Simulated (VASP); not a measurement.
# Ge under a change of volume, part 2 of 2

Wanted: the response of Ge to a change of volume, as a table, with a fit that predicts a row left out.

VASP 6.6.1, plane waves and PAW; the level of theory is named at each step.

So far. Step 5 (Band edges, r2SCAN): The run ends at a pressure of 5.14 GPa.

**6. Band edges, HSE06**

Short lines in KPOINTS_OPT sample the zone centre along and across the axis, for masses, and the other valleys.

Level: HSE06; plane waves and PAW (Ge_d).

INCAR

```
SYSTEM = Ge
PREC = Accurate
ENCUT = 470
EDIFF = 1E-06
NELM = 100
ISMEAR = 0
SIGMA = 0.02
LREAL = .FALSE.
ALGO = Normal
LHFCALC = .TRUE.
AEXX = 0.25
GGA = PE
HFSCREEN = 0.2
LASPH = .TRUE.
NBANDS = 19
PRECFOCK = Fast
LWAVE = .FALSE.
LCHARG = .FALSE.
KPAR = 4
```

POSCAR

```
Ge
1.0
    0.0000000000      2.7766146342      2.7766146342
    2.7766146342      0.0000000000      2.7766146342
    2.7766146342      2.7766146342      0.0000000000
Ge
2
Direct
    0.0000000000      0.0000000000      0.0000000000
    0.2500000000      0.2500000000      0.2500000000
```

KPOINTS

```
Automatic mesh
0
Gamma
5 5 5
0 0 0
```

KPOINTS_OPT

```
Line mode
6
Line-mode
Reciprocal
  0.00000000   0.00000000   0.00000000
  0.02209560   0.02209560   0.00000000

  0.00000000   0.00000000   0.00000000
  0.00000000  -0.02209560  -0.02209560

  0.31000000   0.31000000   0.00000000
  0.50000000   0.50000000   0.00000000

  0.00000000   0.31000000   0.31000000
  0.00000000   0.50000000   0.50000000

  0.45000000   0.45000000   0.45000000
  0.50000000   0.50000000   0.50000000

  0.45000000   0.00000000   0.00000000
  0.50000000   0.00000000   0.00000000

  0.42500000   0.42500000   0.00000000
  0.42500000   0.44709560   0.02209560

  0.50000000   0.50000000   0.50000000
  0.48437605   0.51562395   0.50000000
```

Potentials, in the order of the species: Ge_d (PBE family, release 64).

On the command line:

```bash
mpirun -np 4 vasp_std
```

The log of the run:

```text
[banner, memory and clock lines left out]
running    4 mpi-ranks, on    1 nodes
[...]
LDA part: xc-table for (Slater+PW92), standard interpolation
 found WAVECAR, reading the header
 POSCAR, INCAR and KPOINTS ok, starting setup
[...]
reading WAVECAR
 the WAVECAR file was read successfully
 initial charge from wavefunction
 entering main loop
       N       E                     dE             d eps       ncg     rms          rms(c)
DAV:   1    -0.105926208428E+02   -0.10593E+02   -0.12252E+00   496   0.225E+01    0.106E+00
DAV:   2    -0.105840478116E+02    0.85730E-02   -0.55786E-02   479   0.380E+00    0.757E-01
DAV:   3    -0.105810768585E+02    0.29710E-02   -0.10155E-02   514   0.194E+00    0.515E-01
DAV:   4    -0.105808569056E+02    0.21995E-03   -0.12055E-03   491   0.598E-01    0.322E-01
DAV:   5    -0.105808070957E+02    0.49810E-04   -0.87625E-05   488   0.152E-01    0.196E-01
DAV:   6    -0.105807863903E+02    0.20705E-04   -0.98956E-06   425   0.451E-02    0.117E-01
[...]
1 F= -.10580771E+02 E0= -.10580771E+02  d E =-.193027E-44
 Start KPOINTS_OPT (optional k-point list driver)
k-point batch [1-10\48]
       N       E                     dE             ncg
DAV:   1    -0.227495479993E+04   -0.27913E+04      391
DAV:   2    -0.411612384649E+04   -0.18412E+04      380
DAV:   3    -0.438300146305E+04   -0.26688E+03      431
DAV:   4    -0.440061555371E+04   -0.17614E+02      400
DAV:   5    -0.440107019984E+04   -0.45465E+00      407
DAV:   6    -0.440107773634E+04   -0.75365E-02      407
DAV:   7    -0.440107800466E+04   -0.26832E-03      474
DAV:   8    -0.440107801096E+04   -0.63067E-05      346
DAV:   9    -0.440107801125E+04   -0.28259E-06      258
[...]
k-point batch [41-48\48]
       N       E                     dE             ncg
DAV:   1    -0.103033293759E+03   -0.90990E+04      321
DAV:   2    -0.161081842253E+04   -0.15078E+04      304
DAV:   3    -0.180594895248E+04   -0.19513E+03      331
DAV:   4    -0.181368013828E+04   -0.77312E+01      343
DAV:   5    -0.181382104828E+04   -0.14091E+00      352
DAV:   6    -0.181382454573E+04   -0.34975E-02      368
DAV:   7    -0.181382467678E+04   -0.13105E-03      368
DAV:   8    -0.181382468241E+04   -0.56324E-05      344
DAV:   9    -0.181382468266E+04   -0.25144E-06      224
```

The job ended after 18 min (4 MPI ranks of AMD EPYC 7R43, shared host; peak memory 0.98 GiB).

OUTCAR, selected parts (step 6):

```text
 POSITION                                       TOTAL-FORCE (eV/Angst)
 -----------------------------------------------------------------------------------
      0.00000      0.00000      0.00000         0.000000      0.000000     -0.000000
      1.38831      1.38831      1.38831        -0.000000     -0.000000      0.000000
 -----------------------------------------------------------------------------------
    total drift:                                0.000000      0.000000      0.000000

  FREE ENERGIE OF THE ION-ELECTRON SYSTEM (eV)
  ---------------------------------------------------
  free  energy   TOTEN  =       -10.5807714045 eV

  energy  without entropy=      -10.5807714045  energy(sigma->0) =      -10.58077140

[... 1 part as in an earlier step ...]

[... 2 further parts left out ...]
[key lines of the parts left out:]
E-fermi :   5.4230
```

This run gave:

| Item | Value |
| --- | --- |
| energy(sigma→0) of the program | -10.5808 eV |

**7. All members**

Hybrid runs start from orbitals of a short PBEsol run, not shown.

The other members went through these steps as far as the tables show, with the same cutoff and, step by step, the same mesh; 41 runs are not shown. The session took 13 core hours (wall time by ranks) on a shared machine.

| volume over the relaxed volume | volume (Å³/atom) | pressure (GPa) | energy above the unstrained row (meV/atom) |
| --- | --- | --- | --- |
| 0.940 | 21.407 | 4.805 | 20.906 |
| 0.955 | 21.748 | 3.405 | 11.644 |
| 0.970 | 22.090 | 2.119 | 5.278 |
| 0.985 | 22.431 | 0.957 | 1.450 |
| 1 | 22.773 | -0.037 | 0.000 |
| 1.015 | 23.114 | -1.013 | 0.640 |
| 1.030 | 23.456 | -1.935 | 3.268 |
| 1.045 | 23.798 | -2.732 | 7.772 |
| 1.060 | 24.139 | -3.480 | 13.916 |

A cubic of the pressure in ln(V/V₀) through all rows has the slope −B at V₀: B = 67 GPa, and its curvature gives B′ = 5.0.

Band edges at TB-mBJ with spin-orbit coupling, counted from the valence-band top at Γ, spin-orbit pairs averaged:

| volume over the relaxed volume | gap (eV) | conduction band at Γ (eV) | Δ or X valley along z (eV) | L valley along [111] (eV) | second valence level below the top (eV) | third valence level below the top (eV) |
| --- | --- | --- | --- | --- | --- | --- |
| 0.940 | 0.793 | 1.201 | 0.833 | 0.793 | 0.000 | 0.284 |
| 0.955 | 0.745 | 1.050 | 0.860 | 0.745 | 0.000 | 0.282 |
| 0.970 | 0.699 | 0.904 | 0.887 | 0.699 | 0.000 | 0.279 |
| 0.985 | 0.655 | 0.761 | 0.913 | 0.655 | 0.000 | 0.277 |
| 1 | 0.613 | 0.623 | 0.940 | 0.613 | 0.000 | 0.274 |
| 1.015 | 0.487 | 0.487 | 0.966 | 0.572 | 0.000 | 0.272 |
| 1.030 | 0.354 | 0.354 | 0.989 | 0.532 | 0.000 | 0.269 |
| 1.045 | 0.224 | 0.224 | 1.011 | 0.493 | 0.000 | 0.267 |
| 1.060 | 0.098 | 0.098 | 1.033 | 0.456 | 0.000 | 0.265 |

Band edges at r2SCAN, counted from the valence-band top at Γ:

| volume over the relaxed volume | gap (eV) | conduction band at Γ (eV) | Δ or X valley along z (eV) | L valley along [111] (eV) | second valence level below the top (eV) | third valence level below the top (eV) |
| --- | --- | --- | --- | --- | --- | --- |
| 0.940 | 0.635 | 0.954 | 0.690 | 0.635 | 0.000 | 0.000 |
| 0.955 | 0.579 | 0.796 | 0.713 | 0.579 | 0.000 | 0.000 |
| 0.970 | 0.525 | 0.642 | 0.734 | 0.525 | 0.000 | 0.000 |
| 0.985 | 0.473 | 0.493 | 0.755 | 0.473 | 0.000 | 0.000 |
| 1 | 0.347 | 0.347 | 0.775 | 0.423 | 0.000 | 0.000 |
| 1.015 | 0.205 | 0.205 | 0.793 | 0.374 | 0.000 | 0.000 |
| 1.030 | 0.066 | 0.066 | 0.811 | 0.327 | 0.000 | 0.000 |

Band edges at HSE06, counted from the valence-band top at Γ, with one row partly withheld:

| volume over the relaxed volume | gap (eV) | conduction band at Γ (eV) | Δ or X valley along z (eV) | L valley along [111] (eV) | second valence level below the top (eV) | third valence level below the top (eV) |
| --- | --- | --- | --- | --- | --- | --- |
| 0.940 | 1.016 | 1.522 | 1.016 | 1.063 | 0.000 | 0.000 |
| 0.955 | 1.002 | 1.351 | 1.039 | 1.002 | 0.000 | 0.000 |
| 0.970 | 0.943 | 1.185 | 1.060 | 0.943 | 0.000 | 0.000 |
| 0.985 | 0.885 | 1.022 | 1.081 | 0.885 | 0.000 | 0.000 |
| 1 | 0.829 | ? | 1.099 | 0.829 | 0.000 | 0.000 |
| 1.015 | 0.708 | 0.708 | 1.117 | 0.774 | 0.000 | 0.000 |
| 1.030 | 0.556 | 0.556 | 1.134 | 0.722 | 0.000 | 0.000 |
| 1.045 | 0.407 | 0.407 | 1.150 | 0.670 | 0.000 | 0.000 |
| 1.060 | 0.262 | 0.262 | 1.164 | 0.620 | 0.000 | 0.000 |

Conduction masses, in electron masses (the axis is [001]):

| volume over the relaxed volume | Δz mass, longitudinal | Δz mass, transverse, at 0.85 of Γ–X | L [111] mass, longitudinal | L [111] mass, transverse along [1-10] |
| --- | --- | --- | --- | --- |
| 0.940 | 0.847 | 0.178 | 1.598 | 0.088 |
| 0.955 | 0.877 | 0.179 | 1.577 | 0.087 |
| 0.970 | 0.877 | 0.180 | 1.599 | 0.086 |
| 0.985 | 0.875 | 0.183 | 1.576 | 0.084 |
| 1 | 0.875 | 0.184 | 1.580 | 0.083 |
| 1.015 | 0.875 | 0.185 | 1.569 | 0.082 |
| 1.030 | 0.878 | 0.186 | 1.539 | 0.081 |
| 1.045 | 0.877 | 0.187 | 1.558 | 0.080 |
| 1.060 | 0.878 | 0.187 | 1.564 | 0.078 |

**8. A fit to the known rows**

The quantity to fit is the conduction level at Γ above the mean of the three top valence levels at HSE06: 1.522, 1.351, 1.185, 1.022, 0.708, 0.556, 0.407, 0.262 eV in the rows shown.

Fitting a parabola to the 8 known rows (u: logarithm of the volume ratio) gives E = 2.747 u² − 10.47 u + 0.8632 in eV; the residuals are 5.7e-5 eV r.m.s.

For the withheld row, u = 0, the fit gives 0.8632 eV.

**9. Checking the prediction**

The calculation gives 0.8633 eV, so the prediction is 0.0001 eV too low.

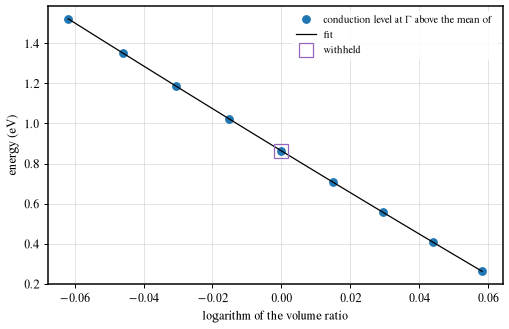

The rows, the fit and the withheld row.

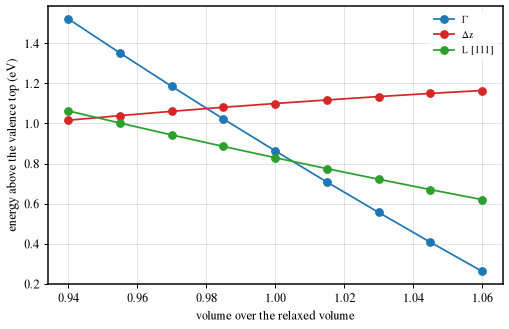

Conduction valleys at HSE06.

**10. Outcome**

```
bulk modulus                                                                                 : 67 GPa
gap of the unstrained cell, TB-mBJ with spin-orbit coupling                                  : 0.61 eV
gap of the unstrained cell, r2SCAN                                                           : 0.35 eV
dE/d ln V of the conduction level at Γ above the mean of the three top valence levels, HSE06 : -10.47 eV
error of the predicted row                                                                   : -0.1 meV
```

What this shows: The slope of the energy gives 0.17 GPa at the relaxed volume where the pressure column has -0.04 GPa, a mark of the finite basis. At TB-mBJ with spin-orbit coupling the lowest conduction valley is in turn L, Γ from the first row to the last, and the gap runs between 0.10 and 0.79 eV. At zero strain Γ and L lie only 10 meV apart here, so their order is sensitive to the level and the lattice constant. At r2SCAN the lowest conduction valley is in turn L, Γ from the first row to the last, and the gap runs between 0.07 and 0.63 eV. At zero strain this level puts Γ lowest, whereas real Ge has its minimum at L, so crossings are misplaced. At zero strain Γ and L lie only 76 meV apart here, so their order is sensitive to the level and the lattice constant. At HSE06 the lowest conduction valley is in turn Δ or X, L, Γ from the first row to the last, and the gap runs between 0.26 and 1.02 eV. At zero strain Γ and L lie only 34 meV apart here, so their order is sensitive to the level and the lattice constant. At r2SCAN the gap falls under 0.05 eV in some or all rows, where bands may have changed order, so 2 rows at and beyond those points are left out of its table. The gap at PBEsol is under 0.05 eV in some or all rows and is left out; the elastic columns come from such cells and can be uneven. Hole masses are left out throughout, since the top bands are degenerate or cross in many series; of conduction masses, those of the Γ, L and (for Si and Ge under (001) strain) Δ valleys are kept where they change by under an eighth between rows. A measured gap of unstrained Ge is 0.74 eV (arxiv:cond-mat/0503738, indirect gap, 4.2 K); the static gaps here belong to the lattice relaxed at PBEsol. TB-mBJ is a potential fitted for gaps; it has no energy functional, so its total energies and forces mean nothing, and its bands tend to come out too narrow. r2SCAN opens gaps somewhat over GGA but leaves them below measured values as a rule. HSE06 ran on a coarser mesh than the semilocal levels. Spin-orbit coupling is left out at r2SCAN and HSE06, so the valence splittings there lack it. Δ or X levels are the lowest on their line, refined by a parabola unless they lie at X; the gap is read from all points sampled and can differ from the lowest valley by some meV, or by tens of meV where strain moves the valence top off Γ. Temperature, zero-point motion and excitons are left out.

[Lines on the potential files, build, host, timing and source positions are cut from VASP's logs without a mark.]

[Logs are printed without paths, hosts, clocks, repeated set-up lines and the standing remarks that a program may print on its own settings, such as how far it seeks lower states.]

[Hosts, paths, dates, database ids (printed as entryN), source tags and the programs' standing remarks are cut or masked in the printed files.]

[In band tables of VASP the shares of atoms and orbitals are scaled to a sum of 1 inside the atoms' spheres.]
